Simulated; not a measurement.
**Geometry relaxation of MoS$_{2}$ (part 1 of 3)**

System: MoS$_{2}$ (slab, 12 atoms in the cell).
Method: DFT LDA, scalar-relativistic, plane waves, PAW, no spin polarisation.

The structure derives from an entry of the Crystallography Open Database.

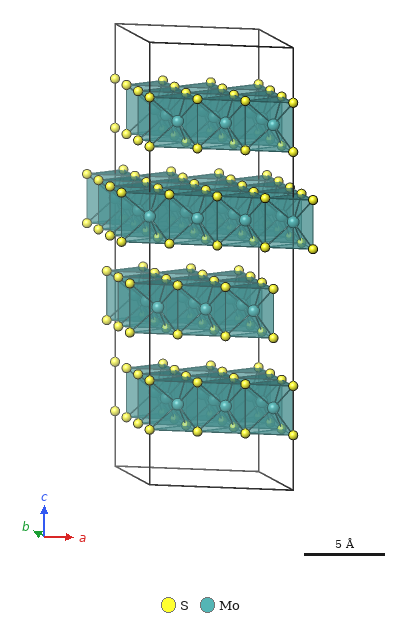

Figure 1. The input geometry (polyhedral view of the 3 × 3 repeat of the cell, with the vacuum cut short, seen slightly off an axis; polyhedra are completed across the faces of the cell).

The input
```yaml
crystal:
  lattice:
    - [3.1532613985, 0.0, 0.0]
    - [-1.5766306992, 2.7308044759, 0.0]
    - [0.0, 0.0, 68.2319799035]
  atoms:
    - { symbol: S, position: [0.0, 0.0, 0.3449901133] }
    - { symbol: Mo, position: [0.6666666667, 0.3333333333, 0.3679533014] }
    - { symbol: S, position: [0.0, 0.0, 0.3908866504] }
    - { symbol: S, position: [0.6666666667, 0.3333333333, 0.4331088779] }
    - { symbol: Mo, position: [0.3333333333, 0.6666666667, 0.4560098816] }
    - { symbol: S, position: [0.6666666667, 0.3333333333, 0.4789419894] }
    - { symbol: S, position: [0.3333333333, 0.6666666667, 0.5210579835] }
    - { symbol: Mo, position: [0.0, 0.0, 0.5439577413] }
    - { symbol: S, position: [0.3333333333, 0.6666666667, 0.5668910122] }
    - { symbol: S, position: [0.0, 0.0, 0.6091164656] }
    - { symbol: Mo, position: [0.6666666667, 0.3333333333, 0.6320319175] }
    - { symbol: S, position: [0.0, 0.0, 0.6550086799] }
  periodic: [true, true, false]
basis:
  ecutwfc: 420
kpoints:
  mp_grid: { grid: [12, 12, 1] }
hamiltonian:
  xc: lda
scf:
  occupations: { method: gaussian, width: 0.02 }
output:
  forces: true
  stress: true
  eigenvalues: true
  write_density: true
  write_potential: true
  elf: true
  volumetric_format: npy
relax:
  adjacent_minimum: "off"
  f_tol: 0.005
  max_steps: 50
  cell: { stress_2d_tol: 0.02 }
```

Machine: 4 threads of Arm Neoverse N1, 54 GiB of memory available, shared host.

Run as:
```bash
dft run input.yaml --threads 4 --pin off --max-ram 10240MiB --backend cpu --events-out ev --progress --plain --runs-dir out
```

Log
```
Engine: dft, aarch64-unknown-linux-gnu
Pseudopotentials: kind: paw
Pseudopotential: S, paw, valence charge 6, recommended cutoff 420 eV (normal), S.paw
Pseudopotential: Mo, paw, valence charge 14, recommended cutoff 420 eV (normal), Mo.paw
Functional definition: SPW92
  exchange = slater_x
  correlation = pw_c
Crystal: 12 atoms, lattice volume = 587.542 Å³
Basis set: ecut = 420 eV, 11329 PW (Γ)
Bands: 64, of which v1, the nominal top of the filled ones, is band 52 counted from 1 (51 counted from 0)
Symmetry: 6 space group operations
Space group: P3m1 (ITA 156), of the structure as read, at distance tolerance 8.4e-5 Å
k-points: 19 of 144 (time reversal used)
Non-local potential: S, projectors of the file, l = 0: 2, l = 1: 2, l = 2: 2
Non-local potential: Mo, projectors of the file, l = 0: 3, l = 1: 2, l = 2: 2, l = 3: 1
PAW form: soft (Blöchl's): semilocal exchange-correlation on the pseudo side does not see the compensation charge
PAW frozen core: S, regenerated for the run's functional, and the local potential with it (the file was generated under x = pbe(κ = 0.804, μ = 0.2195149727645171), c = pbe(β = 0.06672455060314922))
PAW frozen core: Mo, regenerated for the run's functional, and the local potential with it (the file was generated under x = pbe(κ = 0.804, μ = 0.2195149727645171), c = pbe(β = 0.06672455060314922))
PAW one-centre angular grid: S, 110 points (default); XC on 64 Gauss nodes
PAW one-centre angular grid: Mo, 590 points (default); XC on 64 Gauss nodes
Initial density: superposition of atomic densities (neutral atoms: chi_scale 0, normalization atom), corrected by the library's trained network
Initial wavefunctions: pseudopotential atomic-orbital guess
Functional: x = slater, c = lda
SCF iter   1: F=—  HF=-26339.371932 eV  |F-HF|=—  |Δ(HF+E_count)|=         —  Δρ=4.64e-3  dr2=1.61e-1  ethr=1.77e-3  ⟨swp⟩=11.5  Hψ=7713  notcnv=0
preconditioner: auto → Resta (q_TF=auto, 2.044 Å⁻¹)  ε∞=3.8  [insulator: Δε(μ)=0.806 eV  Ē_g=7.746 eV  σ=0.020 eV  W_gap=1.00  n_scr=44 (ndim 8)  ℏωp=13.0 eV  f_vac=0.639  D(μ)=0.00/eV (n_scr^D=0)  ε∞_Penn≈3.8  vacuum switching on, ρ_ref=4.4e-3 e/Å³]
SCF iter   2: F=—  HF=-26339.377953 eV  |F-HF|=—  |Δ(HF+E_count)|=   6.02e-3  Δρ=2.85e-3  dr2=9.47e-2  ethr=1.55e-4  ⟨swp⟩=4.8  Hψ=3137  notcnv=0  defer=91
SCF iter   3: F=—  HF=-26339.370818 eV  |F-HF|=—  |Δ(HF+E_count)|=   7.13e-3  Δρ=1.79e-3  dr2=1.04e-2  ethr=9.11e-5  ⟨swp⟩=4.2  Hψ=2394  notcnv=0  defer=90
SCF iter   4: F=—  HF=-26339.371736 eV  |F-HF|=—  |Δ(HF+E_count)|=   9.18e-4  Δρ=4.32e-4  dr2=1.51e-3  ethr=1.00e-5  ⟨swp⟩=3.6  Hψ=2375  notcnv=0  defer=89
SCF iter   5: F=—  HF=-26339.371693 eV  |F-HF|=—  |Δ(HF+E_count)|=   4.30e-5  Δρ=1.08e-4  dr2=1.04e-4  ethr=1.46e-6  ⟨swp⟩=3.3  Hψ=2450  notcnv=0  defer=88
SCF iter   6: F=—  HF=-26339.371686 eV  |F-HF|=—  |Δ(HF+E_count)|=   6.45e-6  Δρ=3.83e-5  dr2=1.75e-5  ethr=9.98e-8  ⟨swp⟩=3.1  Hψ=2584  notcnv=0  defer=88
SCF iter   7: F=—  HF=-26339.371481 eV  |F-HF|=—  |Δ(HF+E_count)|=   2.06e-4  Δρ=1.80e-5  dr2=6.72e-6  ethr=1.68e-8  ⟨swp⟩=2.9  Hψ=2066  notcnv=0  defer=88
SCF iter   8: F=—  HF=-26339.371481 eV  |F-HF|=—  |Δ(HF+E_count)|=   1.23e-7  Δρ=1.06e-5  dr2=1.96e-6  ethr=6.46e-9  ⟨swp⟩=2.9  Hψ=1949  notcnv=0  defer=88
SCF iter   9: F=—  HF=-26339.371481 eV  |F-HF|=—  |Δ(HF+E_count)|=   9.19e-8  Δρ=4.80e-6  dr2=2.25e-7  ethr=1.88e-9  ⟨swp⟩=3.0  Hψ=1938  notcnv=0  defer=88
SCF iter  10: F=—  HF=-26339.371481 eV  |F-HF|=—  |Δ(HF+E_count)|=  2.51e-10  Δρ=1.83e-6  dr2=1.05e-7  ethr=9.62e-11  ⟨swp⟩=25.6  Hψ=14569  notcnv=0
SCF iter  11: F=-26339.371481 eV  HF=-26339.371481 eV  |F-HF|=9.31e-10  |Δ(HF+E_count)|=   9.22e-9  Δρ=5.64e-7  dr2=1.91e-9  ethr=9.62e-11  ⟨swp⟩=12.5  Hψ=9559  notcnv=0
SCF 1 converged in 11 iterations: F = -26339.371481 eV  dr2 = 1.91e-9
  greatest PAW one-centre occupation: 0.999 electrons in one spin orbital (limit 2), on the Mo atom at site 4 (counted from 0), in its partial waves of l = 0
relax step   1: F+E_penalty+E_count = -26339.37148053 eV  Δ(F+E_penalty+E_count) = +0.000e0 eV  max|allowed force component| = 4.938e-1 eV/Å  Δτ_max = 0.0000 Å  P = -9.770 N/m  Ω = 587.542 Å³  fix = [c, alpha, beta]  reactions: c -0.000 N/m  (11 SCF iters, dr2 threshold 1.00e-7 eV, accepted)
Crystal: 12 atoms, lattice volume = 570.741 Å³
Basis set: ecut = 420 eV, 11125 PW (Γ)
Initial density: handed on by an earlier stage of this run
Initial wavefunctions: those handed on with the density
iter 1 solved again at ethr=4.59e-5 eV; its pass at ethr=3.10e-3 eV (dr2=4.77e-2 eV) is discarded
SCF iter   1: F=—  HF=-26339.442829 eV  |F-HF|=—  |Δ(HF+E_count)|=         —  Δρ=2.26e-3  dr2=5.65e-2  ethr=4.59e-5  ⟨swp⟩=4.9  Hψ=8525  notcnv=0
preconditioner: auto → Resta (q_TF=auto, 2.054 Å⁻¹)  ε∞=3.7  [insulator: Δε(μ)=0.840 eV  Ē_g=7.959 eV  σ=0.020 eV  W_gap=1.00  n_scr=44 (ndim 8)  ℏωp=13.2 eV  f_vac=0.639  D(μ)=0.00/eV (n_scr^D=0)  ε∞_Penn≈3.7  vacuum switching on, ρ_ref=4.6e-3 e/Å³]
SCF iter   2: F=—  HF=-26339.433143 eV  |F-HF|=—  |Δ(HF+E_count)|=   9.69e-3  Δρ=1.34e-3  dr2=1.37e-2  ethr=4.59e-5  ⟨swp⟩=4.2  Hψ=2210  notcnv=0  defer=5
SCF iter   3: F=—  HF=-26339.431284 eV  |F-HF|=—  |Δ(HF+E_count)|=   1.86e-3  Δρ=7.04e-4  dr2=5.06e-3  ethr=1.31e-5  ⟨swp⟩=3.1  Hψ=2499  notcnv=0
SCF iter   4: F=—  HF=-26339.430564 eV  |F-HF|=—  |Δ(HF+E_count)|=   7.20e-4  Δρ=1.77e-4  dr2=1.45e-4  ethr=4.87e-6  ⟨swp⟩=2.8  Hψ=2236  notcnv=0
SCF iter   5: F=—  HF=-26339.430383 eV  |F-HF|=—  |Δ(HF+E_count)|=   1.81e-4  Δρ=8.72e-5  dr2=1.93e-4  ethr=1.39e-7  ⟨swp⟩=3.4  Hψ=2973  notcnv=0
SCF iter   6: F=—  HF=-26339.430365 eV  |F-HF|=—  |Δ(HF+E_count)|=   1.83e-5  Δρ=1.99e-5  dr2=1.86e-6  ethr=1.39e-7  ⟨swp⟩=2.6  Hψ=1732  notcnv=0
SCF iter   7: F=—  HF=-26339.430366 eV  |F-HF|=—  |Δ(HF+E_count)|=   1.01e-6  Δρ=8.69e-6  dr2=1.69e-6  ethr=1.15e-9  ⟨swp⟩=26.8  Hψ=16831  notcnv=0
SCF iter   8: F=-26339.430365 eV  HF=-26339.430365 eV  |F-HF|=6.42e-7  |Δ(HF+E_count)|=   1.17e-7  Δρ=4.58e-6  dr2=6.77e-7  ethr=1.15e-9  ⟨swp⟩=15.5  Hψ=13272  notcnv=0
SCF 2 converged in 8 iterations: F = -26339.430365 eV  dr2 = 6.77e-7
  greatest PAW one-centre occupation: 0.999 electrons in one spin orbital (limit 2), on the Mo atom at site 1 (counted from 0), in its partial waves of l = 0
relax step   2: F+E_penalty+E_count = -26339.43036483 eV  Δ(F+E_penalty+E_count) = -5.888e-2 eV  max|allowed force component| = 5.555e-2 eV/Å  Δτ_max = 0.0358 Å  P = +4.201 N/m  Ω = 570.741 Å³  energy of the carried Pulay correction = +5.106e-4 eV  fix = [c, alpha, beta]  reactions: c +0.000 N/m  (8 SCF iters, dr2 threshold 1.20e-6 eV, accepted)
Crystal: 12 atoms, lattice volume = 577.624 Å³
Basis set: ecut = 420 eV, 11209 PW (Γ)
iter 1 solved again at ethr=3.59e-5 eV; its pass at ethr=3.10e-3 eV (dr2=3.73e-2 eV) is discarded
SCF iter   1: F=—  HF=-26339.450525 eV  |F-HF|=—  |Δ(HF+E_count)|=         —  Δρ=2.85e-3  dr2=3.69e-2  ethr=3.59e-5  ⟨swp⟩=4.6  Hψ=7779  notcnv=0
preconditioner: auto → Resta (q_TF=auto, 2.050 Å⁻¹)  ε∞=3.7  [insulator: Δε(μ)=0.846 eV  Ē_g=7.920 eV  σ=0.020 eV  W_gap=1.00  n_scr=44 (ndim 8)  ℏωp=13.1 eV  f_vac=0.638  D(μ)=0.00/eV (n_scr^D=0)  ε∞_Penn≈3.7  vacuum switching on, ρ_ref=4.5e-3 e/Å³]
SCF iter   2: F=—  HF=-26339.442805 eV  |F-HF|=—  |Δ(HF+E_count)|=   7.72e-3  Δρ=1.38e-3  dr2=1.30e-2  ethr=3.55e-5  ⟨swp⟩=3.7  Hψ=1933  notcnv=0  defer=15
SCF iter   3: F=—  HF=-26339.441678 eV  |F-HF|=—  |Δ(HF+E_count)|=   1.13e-3  Δρ=7.90e-4  dr2=7.42e-3  ethr=1.25e-5  ⟨swp⟩=3.7  Hψ=2719  notcnv=0  defer=4
SCF iter   4: F=—  HF=-26339.440888 eV  |F-HF|=—  |Δ(HF+E_count)|=   7.90e-4  Δρ=1.53e-4  dr2=1.00e-4  ethr=7.14e-6  ⟨swp⟩=3.2  Hψ=2128  notcnv=0  defer=4
SCF iter   5: F=—  HF=-26339.440713 eV  |F-HF|=—  |Δ(HF+E_count)|=   1.75e-4  Δρ=1.19e-4  dr2=1.87e-4  ethr=9.65e-8  ⟨swp⟩=3.6  Hψ=3068  notcnv=0
SCF iter   6: F=—  HF=-26339.440686 eV  |F-HF|=—  |Δ(HF+E_count)|=   2.67e-5  Δρ=2.29e-5  dr2=4.20e-6  ethr=9.65e-8  ⟨swp⟩=3.1  Hψ=2212  notcnv=0
SCF iter   7: F=—  HF=-26339.440686 eV  |F-HF|=—  |Δ(HF+E_count)|=   1.97e-8  Δρ=1.13e-5  dr2=1.55e-6  ethr=1.15e-9  ⟨swp⟩=27.9  Hψ=16877  notcnv=0
SCF iter   8: F=-26339.440685 eV  HF=-26339.440686 eV  |F-HF|=6.67e-7  |Δ(HF+E_count)|=   2.22e-7  Δρ=5.83e-6  dr2=7.03e-7  ethr=1.15e-9  ⟨swp⟩=16.1  Hψ=11461  notcnv=0
SCF 3 converged in 8 iterations: F = -26339.440685 eV  dr2 = 7.03e-7
relax step   3: F+E_penalty+E_count = -26339.44068547 eV  Δ(F+E_penalty+E_count) = -1.032e-2 eV  max|allowed force component| = 5.280e-2 eV/Å  Δτ_max = 0.0419 Å  P = -0.205 N/m  Ω = 577.624 Å³  energy of the carried Pulay correction = +2.996e-4 eV  fix = [c, alpha, beta]  reactions: c -0.000 N/m  (8 SCF iters, dr2 threshold 1.20e-6 eV, accepted)
Crystal: 12 atoms, lattice volume = 576.834 Å³
iter 1 solved again at ethr=6.57e-6 eV; its pass at ethr=3.10e-3 eV (dr2=6.84e-3 eV) is discarded
SCF iter   1: F=—  HF=-26339.444211 eV  |F-HF|=—  |Δ(HF+E_count)|=         —  Δρ=1.30e-3  dr2=7.00e-3  ethr=6.57e-6  ⟨swp⟩=3.6  Hψ=6762  notcnv=0
preconditioner: auto → Resta (q_TF=auto, 2.051 Å⁻¹)  ε∞=3.7  [insulator: Δε(μ)=0.842 eV  Ē_g=7.920 eV  σ=0.020 eV  W_gap=1.00  n_scr=44 (ndim 8)  ℏωp=13.1 eV  f_vac=0.639  D(μ)=0.00/eV (n_scr^D=0)  ε∞_Penn≈3.7  vacuum switching on, ρ_ref=4.5e-3 e/Å³]
SCF iter   2: F=—  HF=-26339.442742 eV  |F-HF|=—  |Δ(HF+E_count)|=   1.47e-3  Δρ=6.20e-4  dr2=2.63e-3  ethr=6.57e-6  ⟨swp⟩=2.7  Hψ=1796  notcnv=0
SCF iter   3: F=—  HF=-26339.442529 eV  |F-HF|=—  |Δ(HF+E_count)|=   2.13e-4  Δρ=3.80e-4  dr2=2.27e-3  ethr=2.52e-6  ⟨swp⟩=3.0  Hψ=2367  notcnv=0
SCF iter   4: F=—  HF=-26339.442291 eV  |F-HF|=—  |Δ(HF+E_count)|=   2.38e-4  Δρ=6.68e-5  dr2=2.00e-5  ethr=2.18e-6  ⟨swp⟩=2.6  Hψ=1689  notcnv=0
SCF iter   5: F=—  HF=-26339.442103 eV  |F-HF|=—  |Δ(HF+E_count)|=   1.89e-4  Δρ=3.84e-5  dr2=3.70e-5  ethr=1.93e-8  ⟨swp⟩=3.9  Hψ=3041  notcnv=0
SCF iter   6: F=—  HF=-26339.442099 eV  |F-HF|=—  |Δ(HF+E_count)|=   3.42e-6  Δρ=1.52e-5  dr2=7.07e-6  ethr=1.93e-8  ⟨swp⟩=2.5  Hψ=1731  notcnv=0
SCF iter   7: F=—  HF=-26339.442099 eV  |F-HF|=—  |Δ(HF+E_count)|=   4.62e-7  Δρ=6.49e-6  dr2=9.49e-7  ethr=6.80e-9  ⟨swp⟩=3.4  Hψ=2418  notcnv=0
SCF iter   8: F=—  HF=-26339.442099 eV  |F-HF|=—  |Δ(HF+E_count)|=   3.57e-8  Δρ=4.25e-6  dr2=5.96e-7  ethr=9.12e-10  ⟨swp⟩=2.9  Hψ=2158  notcnv=0
SCF iter   9: F=-26339.442099 eV  HF=-26339.442099 eV  |F-HF|=2.57e-8  |Δ(HF+E_count)|=   5.22e-8  Δρ=1.34e-6  dr2=2.94e-8  ethr=1.68e-10  ⟨swp⟩=21.8  Hψ=14889  notcnv=0
SCF 4 converged in 9 iterations: F = -26339.442099 eV  dr2 = 2.94e-8
relax step   4: F+E_penalty+E_count = -26339.44209861 eV  Δ(F+E_penalty+E_count) = -1.413e-3 eV  max|allowed force component| = 3.912e-3 eV/Å  Δτ_max = 0.0202 Å  P = +0.024 N/m  Ω = 576.834 Å³  energy of the carried Pulay correction = +3.237e-4 eV  fix = [c, alpha, beta]  reactions: c +0.000 N/m  (9 SCF iters, dr2 threshold 1.74e-7 eV, accepted)
Crystal: 12 atoms, lattice volume = 576.863 Å³
iter 1 solved again at ethr=4.01e-7 eV; its pass at ethr=3.10e-3 eV (dr2=4.17e-4 eV) is discarded
```

Time and hardware: the LDA cell relaxation behind this (12 atoms in its input) needed 6.3 min of wall time on 4 threads of Arm Neoverse N1. The machine was shared with other jobs. The program was a development build.
